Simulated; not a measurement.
# Relaxation around a Mg interstitial in La₂O₃

A Mg interstitial in La₂O₃, a crystal with space group P3̄m1: charge state +2, in a supercell of 91 atoms. The atoms were relaxed with PBEsol.

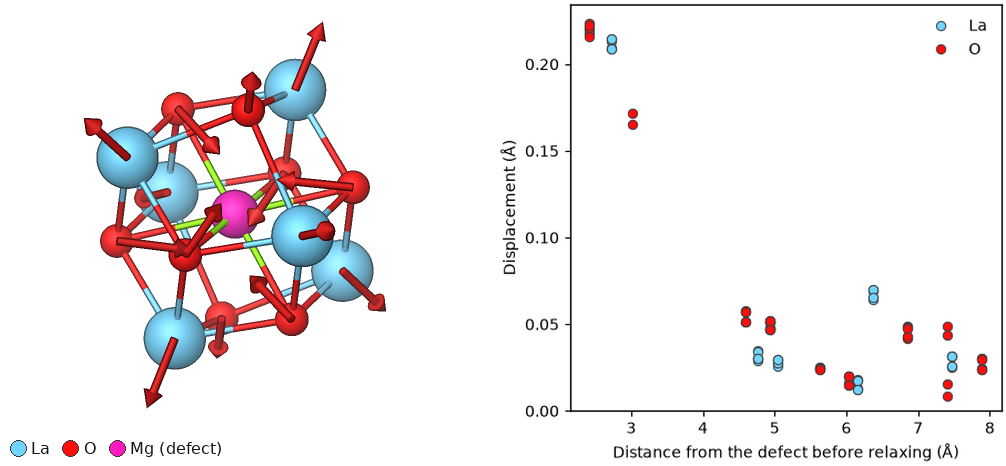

Left: the surroundings of the defect before relaxing, with arrows 7 times as long as the displacements. Right: how far each other atom moves.

The nearest neighbours of the Mg atom are six O. Their distance from it shrinks from 2.42 to 2.23 Å on average. The largest displacement of another atom is 0.22 Å; beyond 5.9 Å, half the shortest distance between a defect and its periodic image, no atom moves by more than 0.08 Å.

Run time: 5.7 min on 4 threads of Arm Neoverse V1, shared host (relaxation of atoms, PBEsol, La36MgO54, 91 atoms, charge +2, k-mesh 1×1×1, cutoff 420 eV).
